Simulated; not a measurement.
## Run report: Al, single-point calculation

System: Al (2 atoms in the cell).
Method: DFT LDA, scalar-relativistic, plane waves, PAW, no spin polarisation.

The structure derives from a Materials Project entry. It belongs to a series of runs on one base structure; here: band edges of the strained film's bulk. Figures and captions count atoms from 1; the log counts them from 0 in places.

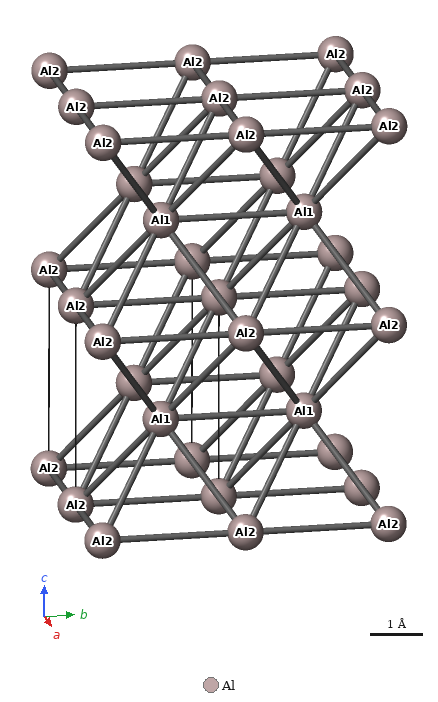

*The structure as given in the input (ball-and-stick view of the reduced cell, repeated 2 × 2 × 2, seen slightly off an axis; atoms are numbered from 1 in the order of the input).*

Near neighbours in the crystal (not all of them lie inside the picture): Al has 12 Al at 2.81 to 2.85 Å.

### Input
```yaml
crystal:
  lattice:
    - [3.9749564259, -2.0e-10, -0.0079246115]
    - [-3.0e-10, 5.6214484588, -3.069e-07]
    - [-1.9902934147, 1.4053620377, 1.4308689192]
  atoms:
    - { symbol: Al, position: [0.0, 0.5, 0.0] }
    - { symbol: Al, position: [0.0, 0.0, 0.0] }
basis:
  ecutwfc: 420
kpoints:
  mp_grid: { grid: [9, 6, 24] }
hamiltonian:
  xc: lda
scf:
  occupations: { method: gaussian, width: 0.1 }
output:
  forces: true
  stress: true
  eigenvalues: true
```

Machine: 4 threads of AMD EPYC (Zen 3), 24 GiB of memory available, shared host.

Command:
```bash
dft run input.yaml --threads 4 --pin off --max-ram 8192MiB --backend cpu --events-out ev --progress --plain --runs-dir out
```

### Log
```
Engine: dft, x86_64-unknown-linux-gnu
Pseudopotentials: kind: paw
Pseudopotential: Al, paw, valence charge 3, recommended cutoff 420 eV (normal), Al.paw
Functional definition: SPW92
  exchange = slater_x
  correlation = pw_c
Crystal: 2 atoms, lattice volume = 31.884 Å³
Basis set: ecut = 420 eV, 641 PW (Γ)
Bands: 7, of which v1, the nominal top of the filled ones, is band 3 counted from 1 (2 counted from 0)
Symmetry: 4 space group operations
Space group: C2/m (ITA 12), of the structure as read, at distance tolerance 3.2e-5 Å
k-points: 650 of 1296
Non-local potential: Al, projectors of the file, l = 0: 2, l = 1: 2, l = 2: 1
PAW form: soft (Blöchl's): semilocal exchange-correlation on the pseudo side does not see the compensation charge
PAW frozen core: Al, regenerated for the run's functional, and the local potential with it (the file was generated under x = pbe(κ = 0.804, μ = 0.2195149727645171), c = pbe(β = 0.06672455060314922))
PAW one-centre angular grid: Al, 110 points (default); XC on 64 Gauss nodes
Initial density: superposition of atomic densities (neutral atoms: chi_scale 0, normalization atom), corrected by the library's trained network
Initial wavefunctions: pseudopotential atomic-orbital guess
Functional: x = slater, c = lda
SCF iter   1: F=—  HF=-1025.757931 eV  |F-HF|=—  |Δ(HF+E_count)|=         —  Δρ=3.51e-3  dr2=3.75e-3  ethr=1.77e-3  ⟨swp⟩=5.1  Hψ=36840  notcnv=0
preconditioner: auto → none  [metal: Δε(μ)=0.014 eV  Ē_g=9.141 eV  σ=0.100 eV  W_gap=0.08  n_scr=2 (ndim 8)  ℏωp=16.1 eV  f_vac=0.000  D(μ)=0.82/eV (n_scr^D=2)  sad-step TF]
SCF iter   2: F=—  HF=-1025.756977 eV  |F-HF|=—  |Δ(HF+E_count)|=   9.54e-4  Δρ=2.16e-3  dr2=1.50e-3  ethr=6.26e-5  ⟨swp⟩=1.0  Hψ=9751  notcnv=0
SCF iter   3: F=—  HF=-1025.756344 eV  |F-HF|=—  |Δ(HF+E_count)|=   6.34e-4  Δρ=1.04e-4  dr2=2.74e-6  ethr=2.50e-5  ⟨swp⟩=2.0  Hψ=6349  notcnv=0
SCF iter   4: F=—  HF=-1025.756341 eV  |F-HF|=—  |Δ(HF+E_count)|=   3.15e-6  Δρ=5.87e-6  dr2=1.01e-8  ethr=4.56e-8  ⟨swp⟩=1.3  Hψ=4819  notcnv=0
iter 5 did not close the SCF: its close was put off for the readings that it lacked (scf_convergence_deferred on its scf_iter line)
SCF iter   5: F=-1025.756341 eV  HF=-1025.756341 eV  |F-HF|=1.30e-11  |Δ(HF+E_count)|=   5.60e-9  Δρ=2.52e-7  dr2=1.42e-11  ethr=1.69e-10  ⟨swp⟩=2.2  Hψ=6310  notcnv=0
SCF iter   6: F=-1025.756341 eV  HF=-1025.756341 eV  |F-HF|=4.55e-13  |Δ(HF+E_count)|=  9.09e-12  Δρ=3.46e-8  dr2=1.20e-13  ethr=1.00e-12  ⟨swp⟩=1.6  Hψ=13006  notcnv=0
SCF 1 converged in 6 iterations: F = -1025.756341 eV  dr2 = 1.20e-13
  greatest PAW one-centre occupation: 0.458 electrons in one spin orbital (limit 2), on the Al atom at site 1 (counted from 0), in its partial waves of l = 0
SCF converged after 6 iterations
Free energy (F): -1025.756341 eV
Harris-Foulkes:  -1025.756341 eV  (|F-HF|=4.55e-13)
Internal energy: -1025.752243 eV  (E = F + TS)
E sigma→0 (E₀):  -1025.754292 eV
Entropy (-TS):   -0.004098 eV (-2.049 meV/atom)
Fermi energy:    8.098643 eV
--- Per-component energies (eV) ---
  E_band       = 21.580070
  E_kinetic    = 46.728833
  E_local      = 19.591200  (includes V_loc(G=0)·N_el)
  E_nonlocal   = 22.052473
  E_hartree    = 0.214069
  E_xc         = -79.123860
  E_vxc        = -59.164343  (∫ρ·V_xc dr)
  E_paw        = -886.604641  (= ΣΔE_a)
  E_vpaw       = -8.056225  (= ΣTr[D̂ρ^β])
  E_aug_tail   = -0.000008  (compensation charges beyond the density's cutoff)
  E_ewald      = -148.721743
  E_core_change = 0.111433  (= ΣΔE_core)
  E_smearing   = -0.004098  (= −TS)
  E_closure    = 0.000000  (closes the sum)
  Σ components = -1025.756341   (vs F -1025.756341, Δ=0.00e0)
--- Forces (eV/Å), atoms counted from 1 ---
  atom   1  Al     0.00000000     0.00000000     0.00000000
  atom   2  Al     0.00000000     0.00000000     0.00000000
  max |Σ_I F_I| component: 0.00e0 eV/Å
--- Stress (GPa, compression-positive) ---
       -2.230200       0.000005       0.035785
        0.000005       0.490539       0.000000
        0.035785       0.000000      -0.014514
  P = ⅓ Tr σ = -0.5847 GPa (-5.847 kbar)
--- Band table (eV; the first three rows and the last of 650) ---
  k-point 0: bands = ["-3.2373", "5.0885", "6.4195", "13.3948", "13.7907", "13.9063", "17.4014"]
  k-point 1: bands = ["-3.1115", "4.2855", "7.4485", "12.3228", "13.5041", "15.1212", "17.9740"]
  k-point 2: bands = ["-2.7347", "3.2666", "9.1403", "11.2935", "12.7905", "16.6194", "16.8343"]
  k-point 649: bands = ["1.8106", "2.2281", "5.1541", "5.7806", "17.4282", "17.4915", "18.2826"]
```

### Summary

- outcome: converged
- space group (tolerance 0.01 Å): Immm (71)
- electrons treated: 6
- free energy: −1025.7563 eV
- Fermi energy: 8.099 eV
- gap on the k-point mesh: none (metallic)
- pressure: −0.58 GPa
- largest force (length of the vector): under 0.001 eV/Å
- wall time: 2 s (CPU time 7.2 s)
- peak memory: 0.47 GiB
